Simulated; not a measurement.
# From density of states to photoemission: YbTl₃

YbTl₃ (space group Pm3̄m, No. 221), a = 4.613 Å. Calculated with the LDA+U functional (a plane-wave cutoff of 420 eV and 8 × 8 × 8 k-points); the density of states was taken on 10 × 10 × 10 k-points. An effective U acts on Yb f (6 eV). Each shell's density of states is weighted with its atomic cross section and its angular factor (linearly polarised light, analyser at 0°) and broadened (Gaussian of 0.6 eV, Lorentzian of 0.1 eV growing by 0.03 eV per eV of depth).

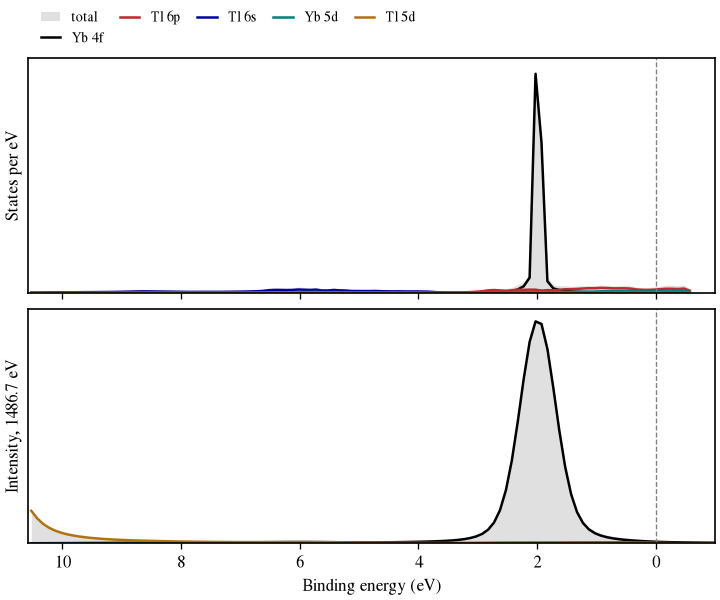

Of the filled states in the plot 55 % are Yb 4f, but they give 93 % of the intensity that these states yield at 1486.7 eV, since their cross section per electron is the larger one. In the plot the spectrum has its maximum at 2.0 eV (Yb 4f, 99 %). Another strong line lies outside the plot: Tl 5d at 11.5 eV. Measured levels of such inner shells lie deeper. Spin–orbit coupling, left out here, splits the Tl 5d line. With the lifetime broadening chosen here, its tail reaches into the plot and counts in the shares.

Kohn–Sham levels stand in for ionisation energies here, which is an approximation. Spin–orbit coupling is left out. It splits the 6p states of Tl by over 1 eV, so the real states there look different. The Yb 4f level splits in two as well.

Run time: 2.1 min on 2 threads of Arm Neoverse V1, shared host (SCF, states at listed k-points, bands and DOS, LDA+U, spin-polarised, YbTl3, 4 atoms, k-mesh 8×8×8, cutoff 420 eV, dense mesh 10×10×10).
